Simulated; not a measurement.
# Heat capacity of hexagonal BN from its phonons

BN in the hexagonal space group P6₃/mmc; a = 2.488 Å and c = 6.492 Å. The phonons behind the curve were computed with LDA by linear response on a 6 × 6 × 2 mesh of wavevectors, at the computed lattice constants.

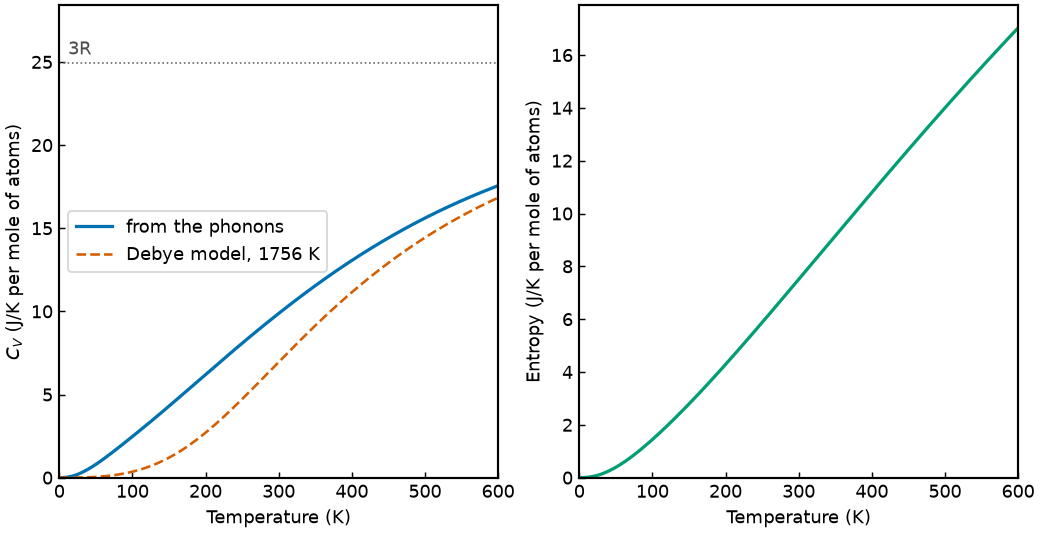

At 300 K the heat capacity is 9.9 J/K per mole of atoms, 40 % of the classical 3R = 24.9. Half of 3R is reached at 380 K. The highest phonon frequency is 1617 cm⁻¹, which corresponds to 2326 K: far below that temperature the stiffest modes are hardly excited. The dashed line is a Debye model with 1756 K, taken from the second moment of the spectrum. It departs most near 210 K, where it is 3.5 J/K lower than the sum over the computed modes. The vibrational entropy at 300 K is 7.5 J/K per mole of atoms. All of this is harmonic, at constant volume.

Cost of the run (DFPT phonons, LDA, BN, 4 atoms, k-mesh 12×12×4, cutoff 420 eV, q-mesh 6×6×2): 1.8 min of wall time on 4 threads of Arm Neoverse V2, shared host.
